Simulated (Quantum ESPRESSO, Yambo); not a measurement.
# Quasiparticle gap of PbS (Galena) in Yambo, part 2 of 2

Aim: the G0W0 gap of PbS (Galena) on PBE, step by step.

Quantum ESPRESSO 7.5 and Yambo 5.3.0; PBE and many-body steps on it, plane waves. Known limits of the many-body steps: not at the basis limit; model gap, bands may invert with spin-orbit coupling; no spin-orbit coupling; coarse k mesh.

So far. Step 3 (Bands along the symmetry lines): The gap is 0.368 eV, as in the run before at this level. Step 4 (Empty states on the mesh, 4×4×4 mesh, 90 bands): On this mesh the gap is 0.368 eV.

The database entry behind the starting cell differs from later determinations by our own check (about 0.1 % short), so it need not match the best structure at ambient conditions.

### 5. Conversion and set-up

This step: Yambo 5.3.0; conversion and set-up on PBE, plane waves, norm-conserving pseudopotentials.

The states are converted to the many-body program's format and the q mesh is built.

The run is started by

```sh
(cd o/x.save; p2y > p2y.log; mv SAVE ../..); yambo > setup.log
```

Log:

```text
 Yambo, version 5.3.0

 [02] CORE Variables Setup
 =========================

  [02.01] Unit cells
  ==================

  Cell kind             :  FCC
  Atoms in the cell     :  Pb  S
  number of Pb atoms    :  1
  number of S  atoms    :  1

  List of atomic masses
  Mass of Pb    :  207.2000
  Mass of S     :  32.06000

  List of atomic coordinates    : [cc]
  Pb1       :  0.000000  0.000000  0.000000  order 1
  S1       :  5.604455  5.604455  5.604455  order 2

  Alat factors          :  5.604455  5.604455  5.604455 [a.u.]
  Direct lattice volume :  352.0710 [a.u.]
  Direct lattice vectors:  A[ 1 ]  A[ 2 ]  A[ 3 ]
   A[ 1 ]:  0.000000  1.000000  1.000000  [iru]
   0.000000  5.604455  5.604455  [cc]
   A[ 2 ]:  1.000000 -0.000000  1.000000  [iru]
   5.604455 -0.000000  5.604455  [cc]
   A[ 3 ]:  1.000000  1.000000  0.000000  [iru]
   5.604455  5.604455  0.000000  [cc]

  Recip. lattice volume :  0.704546 [a.u.]
  Recip. lattice vectors:  B[ 1 ]  B[ 2 ]  B[ 3 ]
   B[ 1 ]: -0.500000  0.500000  0.500000  [iku]
  -0.560553  0.560553  0.560553  [cc]
   B[ 2 ]:  0.500000 -0.500000  0.500000  [iku]
   0.560553 -0.560553  0.560553  [cc]
   B[ 3 ]:  0.500000  0.500000 -0.500000  [iku]
   0.560553  0.560553 -0.560553  [cc]

  [02.02] Symmetries
  ==================

  Inversion symmetry    : yes
  Spatial inversion     : yes
  Inversion index       :  25
  K-space Time-reversal : no
  Magnetic symmetries   : no
  Group table correct   : yes
  Symmetries units      :  [cc]

   [S  1]:   1.0000     -0.34069E-16 -0.34069E-16 -0.34069E-16   1.0000      0.34069E-16  0.34069E-16  0.34069E-16   1.0000
   [S  2]:  -1.0000      0.34069E-16 -0.34069E-16  0.34069E-16  -1.0000      0.34069E-16 -0.34069E-16 -0.34069E-16   1.0000
   [S  3]:  -1.0000     -0.34069E-16  0.34069E-16  0.34069E-16   1.0000     -0.34069E-16 -0.34069E-16  0.34069E-16  -1.0000
[...]
[... 36 further rows ...]
   [S 47]: -0.34069E-16   1.0000      0.34069E-16  0.34069E-16 -0.34069E-16  -1.0000       1.0000      0.34069E-16 -0.34069E-16
   [S 48]: -0.34069E-16  -1.0000     -0.34069E-16  0.34069E-16  0.34069E-16   1.0000       1.0000     -0.34069E-16  0.34069E-16

  [02.03] Reciprocal space
  ========================

  nG shells         :   324
  nG charge         :  31283
  nG WFs            :   4861
  nC WFs            :   3972
  G-vecs. in first 32 shells:  [ Number ]
     1    9   15   27   51   59   65   89  113
    137   169   181   229   259   283   307   331   339
    387   411   459   531   537   561   609   645   701
    725   749   821   869   893
  ...
  Shell energy in first 32 shells:  [ mHa ]
    0.00000      471.329      628.439      1256.88      1728.21      1885.32      2513.75      2985.08      3142.19
    3770.63      4241.96      5027.51      5498.84      5655.95      6284.39      6755.72      6912.83      7541.26
[...]
BZ  K-points                                      :   64

  K/Q-points units:
  rlu = crystal or reduced units; cc = cartesian coordinates; iku = interal k-units

  K [1]          [rlu]:  0.000000  0.000000  0.000000
         WF components:   3839
  K [2]          [rlu]:  0.43103E-17  0.43103E-17  0.25000
         WF components:   3927
  K [3]          [rlu]: -0.86205E-17 -0.86205E-17 -0.50000
         WF components:   3906
  K [4]          [rlu]:  0.82859E-17  0.25000      0.25000
         WF components:   3928
  K [5]          [rlu]: -0.99326E-17  0.25000     -0.50000
         WF components:   3940
  [... 2 further k-points ...]
  K [8]          [rlu]:  0.250000 -0.500000 -0.250000
         WF components:   3972

  [02.05] Energies & Occupations
  ==============================

  [X] === General ===
  [X] Electronic Temperature                        :  0.000000  0.000000 [eV K]
  [X] Bosonic    Temperature                        :  0.000000  0.000000 [eV K]
  [X] Finite Temperature mode                       : no
  [X] El. density                                   :  0.53669E+24 [cm-3]
  [X] Fermi Level                                   :  9.908065 [eV]

  [X] === Gaps and Widths ===
  [X] Conduction Band Min                           :  0.368214 [eV]
  [X] Valence Band Max                              :  0.000000 [eV]
  [X] Filled Bands                                  :  14
  [X] Empty Bands                                   :   15   90
  [X] Direct Gap                                    :  0.368214 [eV]
  [X] Direct Gap localized at k                     :  3
  [X] Indirect Gap                                  :  0.368214 [eV]
  [X] Indirect Gap between kpts                     :  3  3
  [X] Last valence band width                       :  3.438853 [eV]
  [X] 1st conduction band width                     :  4.848504 [eV]

  E @ K [1]:  [eV]
  -139.7170  -81.4072  -81.4072  -81.4072  -16.8281  -16.8281  -16.8281  -16.8121
  -16.81207 -13.59532  -6.03815  -2.17100  -2.17100  -2.17100   5.21672   5.21672
   5.216717  6.709459  6.709459  6.709459  8.672974  9.061527  9.061527  9.298259
[...]
occ @ K [1]
[...]
E @ K [2]:  [eV]
[...]
occ @ K [2]
[...]
E @ K [3]:  [eV]
[...]
occ @ K [3]
[...]
E @ K [4]:  [eV]
[...]
occ @ K [4]
[...]
E @ K [5]:  [eV]
[...]
occ @ K [5]
[...]
[... 2 further k-points ...]
  E @ K [8]:  [eV]
[...]
occ @ K [8]
[...]
0.000000  0.000000  0.000000  0.000000  0.000000  0.000000  0.000000  0.000000
   0.000000  0.000000  0.000000  0.000000  0.000000  0.000000  0.000000  0.000000

 [03] Transferred momenta grid and indexing
 ==========================================

 IBZ Q-points                                      :   8
 BZ  Q-points                                      :   64

 K/Q-points units:
 rlu = crystal or reduced units; cc = cartesian coordinates; iku = interal k-units

 Q [1]          [rlu]:  0.000000  0.000000  0.000000
 Q [2]          [rlu]:  0.43103E-17  0.43103E-17  0.25000
 Q [3]          [rlu]: -0.86205E-17 -0.86205E-17 -0.50000
[...]
Q [7]          [rlu]: -0.16572E-16 -0.50000     -0.50000
 Q [8]          [rlu]:  0.250000 -0.500000 -0.250000

  [03.01] X indexes
  =================

   [03.01.01] Sigma indexes
   ========================

 [06] Game Over & Game summary
```

### 6. Screening and self-energy, 4×4×4 mesh, 90 bands, screening to 149.7 eV

G0W0 replaces the xc potential by the self-energy, built once from these orbitals. Only a window of levels is corrected, while the sums run over the empty bands that the input names.

This step: G0W0 on PBE, plane waves, norm-conserving pseudopotentials.

gw1.in

```
HF_and_locXC
gw0
dyson
ppa
em1d
rim_cut
RandQpts= 1000000
RandGvec= 1 RL
EXXRLvcs= 76 Ry
VXCRLvcs= 304 Ry
Chimod= "HARTREE"
% BndsRnXp
 1 | 90 |
%
NGsBlkXp= 11 Ry
% LongDrXp
 1 | 1 | 1 |
%
% GbndRnge
 1 | 90 |
%
DysSolver= "n"
ExtendOut
PPAPntXp= 27.21138 eV
% QPkrange
 3 | 3 | 13 | 16 |
 1 | 1 | 13 | 16 |
%
```

The run is started by

```sh
OMP_NUM_THREADS=1 mpirun -n 4 yambo -F gw1.in -J gw1 -C gw1 > gw1.log
```

Log:

```text
 Yambo, version 5.3.0

 [02] CORE Variables Setup
 =========================

  [... cell, symmetries and grids as in the set-up ...]

  [02.05] Energies & Occupations
  ==============================

  [X] === General ===
  [X] Electronic Temperature                        :  0.000000  0.000000 [eV K]
  [X] Bosonic    Temperature                        :  0.000000  0.000000 [eV K]
  [X] Finite Temperature mode                       : no
  [X] El. density                                   :  0.53669E+24 [cm-3]
  [X] Fermi Level                                   :  9.908065 [eV]

  [X] === Gaps and Widths ===
  [X] Conduction Band Min                           :  0.368214 [eV]
  [X] Valence Band Max                              :  0.000000 [eV]
  [X] Filled Bands                                  :  14
  [X] Empty Bands                                   :   15   90
  [X] Direct Gap                                    :  0.368214 [eV]
  [X] Direct Gap localized at k                     :  3
  [X] Indirect Gap                                  :  0.368214 [eV]
  [X] Indirect Gap between kpts                     :  3  3
  [X] Last valence band width                       :  3.438853 [eV]
  [X] 1st conduction band width                     :  4.848504 [eV]

 [03] Transferred momenta grid and indexing
 ==========================================

 IBZ Q-points                                      :   8
 BZ  Q-points                                      :   64

 K/Q-points units:
 rlu = crystal or reduced units; cc = cartesian coordinates; iku = interal k-units

 Q [1]          [rlu]:  0.000000  0.000000  0.000000
 Q [2]          [rlu]:  0.43103E-17  0.43103E-17  0.25000
 Q [3]          [rlu]: -0.86205E-17 -0.86205E-17 -0.50000
 Q [4]          [rlu]:  0.82859E-17  0.25000      0.25000
 Q [5]          [rlu]:  0.91933E-17  0.25000      0.50000
 Q [6]          [rlu]: -0.86205E-17  0.25000     -0.25000
 Q [7]          [rlu]: -0.16572E-16 -0.50000     -0.50000
 Q [8]          [rlu]:  0.250000 -0.500000 -0.250000

 [04] Coloumb potential Random Integration (RIM)
 ===============================================

  [04.01] RIM initialization
  ==========================

  * Diagonal components only detected *

  8 x (sBL volume)        :  0.088068 [a.u.]
  sBZ random points       :  1000000
  Points outside the sBZ  :   7999624
  RL volume               :  0.704546 [a.u.]
  Integrated volume       :  0.704579 [a.u.]

  [04.02] RIM integrals
  =====================

  Gamma point sphere radius             :  0.080703 [a.u.]
  Points outside the sphere             :   799635
  [Int_sBZ(q=0) 1/q^2]*(Vol_sBZ)^(-1/3) =:  7.763403
                                 should be <:  7.795600

  Summary of Coulomb integrals for non-metallic bands |Q|[au] RIM/Bare

  Q [1] 0.100000E-4 0.995870 * Q [2] 0.242726 1.064399
  Q [4] 0.280276 1.062895 * Q [6] 0.396371 1.025542
  Q [5] 0.464786 1.018794 * Q [3] 0.485453 1.016436
  Q [7] 0.560553 1.013461 * Q [8] 0.626717 1.010414

 [05] Dipoles
 ============

  [05.01] Setup: observables and procedures
  =========================================

 [06] Dynamic Dielectric Matrix (PPA)
 ====================================

 [WR./gw1//ndb.pp]---------------------------------------------------------------
  Brillouin Zone Q/K grids (IBZ/BZ)                :    8   64    8   64
  RL vectors                                       :   4909 [WF]
  Coulomb cutoff potential                         : none
  Electronic Temperature                           :  0.000000 [K]
  Bosonic    Temperature                           :  0.000000 [K]
  PPA    diel. fun.  energies                      : Perdew, Burke & Ernzerhof(X)+Perdew, Burke & Ernzerhof(C)
  wavefunctions                                    : Perdew, Burke & Ernzerhof(X)+Perdew, Burke & Ernzerhof(C)
  Global Gauge                                     : length
  X matrix size                                    :  259
  X band range                                     :    1   90
  X e/h energy range                               : -1.000000 -1.000000 [eV]
  X Time ordering                                  : R
  X Hxc Kernel                                     : HARTREE
  X Drude frequency                                :  0.000000  0.000000
  X poles                                          :  100.0000 [o/o]
  RL vectors in the sum                            :   4909
  [r,Vnl] included                                 : yes
  Field direction                                  :  0.577350E-5  0.577350E-5  0.577350E-5
  BZ energy Double Grid                            : no
  BZ energy DbGd points                            : 0
  BZ Q point size factor                           : -1.000000
  X Optical Averaged directions                    : none

 [07] Local Exchange-Correlation + Non-Local Fock
 ================================================

 [VXC] Plane waves :  31283
 [EXS] Plane waves :   3943

 QP @ state[ 1 ] K range:  1  1
 QP @ state[ 1 ] b range:  13  16
 QP @ state[ 2 ] K range:  3  3
 QP @ state[ 2 ] b range:  13  16

 [xc] Functional : Perdew, Burke & Ernzerhof(X)+Perdew, Burke & Ernzerhof(C)
 [xc] LIBXC used to calculate xc functional
  PP Number of Atomic Species                      :  2
  NLCC RL compoments                               :  31283
  PP Number of Atomic Species                      :  2
  NLCC RL compoments                               :  31283

 [xc] E_xc :  -18.16916 [Ha]
      E_xc :  -36.33831 [Ry]

  Local XC kind (lXC) : Perdew, Burke & Ernzerhof(X)+Perdew, Burke & Ernzerhof(C)
  Non-Local XC kind (nlXC) : Hartree-Fock

  Corrections @ K [1] :  [eV]
 <13|nlXC|13> = -15.58538  0.11798E-16 <13|lXC|13> = -12.64450 -0.23602E-16
 <14|nlXC|14> = -15.58537  0.14230E-16 <14|lXC|14> = -12.64450  0.000000
 <15|nlXC|15> = -7.031649 -0.17111E-18 <15|lXC|15> = -12.02605  0.47204E-16
 <16|nlXC|16> = -7.031637 -0.25721E-17 <16|lXC|16> = -12.02605  0.000000

  Corrections @ K [3] :  [eV]
 <13|nlXC|13> = -15.81710 -0.94958E-17 <13|lXC|13> = -13.03233 -0.47204E-16
 <14|nlXC|14> = -15.16527 -0.16008E-16 <14|lXC|14> = -13.95007  0.59005E-16
 <15|nlXC|15> = -6.678641  0.26350E-17 <15|lXC|15> = -9.983039  0.94408E-16
 <16|nlXC|16> = -7.283574 -0.33959E-17 <16|lXC|16> = -10.96201  0.47204E-16

 [08] Dyson equation: Newton solver
 ==================================

  [08.01] G0W0 (W PPA)
  ====================

  [  GW  ] Bands range     :    1   90
  [GW/PPA] G damping       :  0.100000 [eV]

  QP @ state[ 1 ] K range:  1  1
  QP @ state[ 1 ] b range:  13  16
  QP @ state[ 2 ] K range:  3  3
  QP @ state[ 2 ] b range:  13  16

   Sc/G bands                                       :    1   90
   Sc/G damping                                     :  0.100000 ev
   Sc bands terminator                              : no
   Sx RL components                                 :   3943

   QP @ state[ 1 ] K range                          :  1  1
   QP @ state[ 1 ] b range                          :  13  16
   QP @ state[ 2 ] K range                          :  3  3
   QP @ state[ 2 ] b range                          :  13  16
   GF energies kind                                 : Perdew, Burke & Ernzerhof(X)+Perdew, Burke & Ernzerhof(C)
   GF WF`s kind                                     : Perdew, Burke & Ernzerhof(X)+Perdew, Burke & Ernzerhof(C)
   Xs energies kind                                 : Perdew, Burke & Ernzerhof(X)+Perdew, Burke & Ernzerhof(C)
   Xs WF`s kind                                     : Perdew, Burke & Ernzerhof(X)+Perdew, Burke & Ernzerhof(C)

 [11] Game Over & Game summary
```

This step gave:

```yaml
g0w0_gap_on_the_points_computed: 0.5477 eV
starting_gap_on_the_mesh: 0.3682 eV
k_of_the_valence_top: 0, 0, -0.5
k_of_the_conduction_bottom: 0, 0, -0.5
least_direct_g0w0_gap_on_the_computed_points: 0.5477 eV
z_at_the_valence_top: 0.7863
z_at_the_conduction_bottom: 0.8091
```

The gap on the mesh goes from 0.37 eV to 0.55 eV, a correction of +0.18 eV.

Limits: finite bands, cutoff and mesh; model gap, bands may invert with spin-orbit coupling; no spin-orbit coupling; coarse k mesh. v1 is the top filled band, c1 the lowest empty one. The levels before and after the correction (eV, zero at the valence-band top of each column):

```
           conduction bottom  valence top
Kohn-Sham               0.37         0.00
     G0W0               0.55         0.00
```

```csv
,level,energy (eV)
Kohn-Sham,(0 0 -0.5) v2,-1.781
Kohn-Sham,(0 0 -0.5) v1,0.000
Kohn-Sham,(0 0 -0.5) c1,0.368
Kohn-Sham,(0 0 -0.5) c2,1.964
G0W0,(0 0 -0.5) v2,-2.027
G0W0,(0 0 -0.5) v1,0.000
G0W0,(0 0 -0.5) c1,0.548
G0W0,(0 0 -0.5) c2,2.350
```

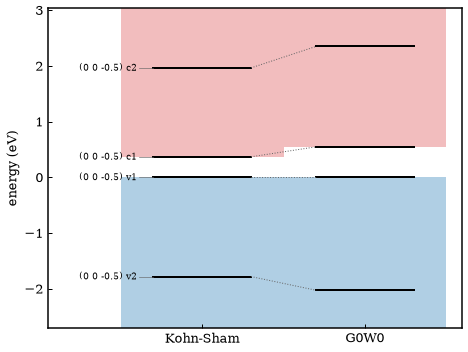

Levels before and after the correction. Shaded: valence and conduction bands.

### 7. Where the time went

Times are wall times on the hardware named with each run, good to a factor of about two.

| step | time | memory (GiB) |
| --- | --- | --- |
| ground state | 7 s | 0.27 |
| bands along the symmetry lines | 6.1 s | 0.22 |
| empty states on the mesh | 6.8 s | 0.32 |

### 8. Outcome

```
PBE gap              : 0.37 eV, direct
G0W0 gap on the mesh : 0.55 eV
GW settings          : 4×4×4 mesh, 90 bands, screening to 149.7 eV, Godby-Needs plasmon pole
known limits         : not at the basis limit; model gap, bands may invert with spin-orbit coupling; no spin-orbit coupling; coarse k mesh
```

In words: G0W0 moves the gap on the mesh from 0.37 eV to 0.55 eV (+0.18 eV), with Z of 0.79 and 0.81 at the edges. Only 2 of the mesh's irreducible points were corrected, so a valley elsewhere could overtake. The dearest step here is «screening and self-energy». Bands and cutoff are finite, so the gap is not at the basis limit. The miss can reach some tenths of an eV and take either sign; the mesh is an error of its own. In the G0W0 run levels were corrected at 2 k points alone, so a gap called «on the mesh» is the least over those, and an edge elsewhere would be missed. The 4×4×4 mesh is coarse for this cell, which bears on the long-range parts of exchange and screening. Where an edge is built on 6p states of lead, bismuth or thallium, scalar-relativistic gaps usually stand too wide, by a few tenths to over one eV. With atoms this heavy and so narrow a gap, spin-orbit coupling can invert the bands. These scalar-relativistic gaps are then model values, not to be set against experiment, and a spin-orbit change taken from DFT can't simply be added.

[Paths, hosts, dates, memory and timing lines, banners, echoed tables and standing remarks are left out of the program output.]

[Logs are printed without paths, hosts, clocks, repeated set-up lines and the standing remarks that a program may print on its own settings, such as how far it seeks lower states.]

[Runs of the session that timed out or met a known fault of the program may be left out.]

[Hosts, paths, dates, database ids (printed as entryN), source tags and the programs' standing remarks are cut or masked in the printed files.]
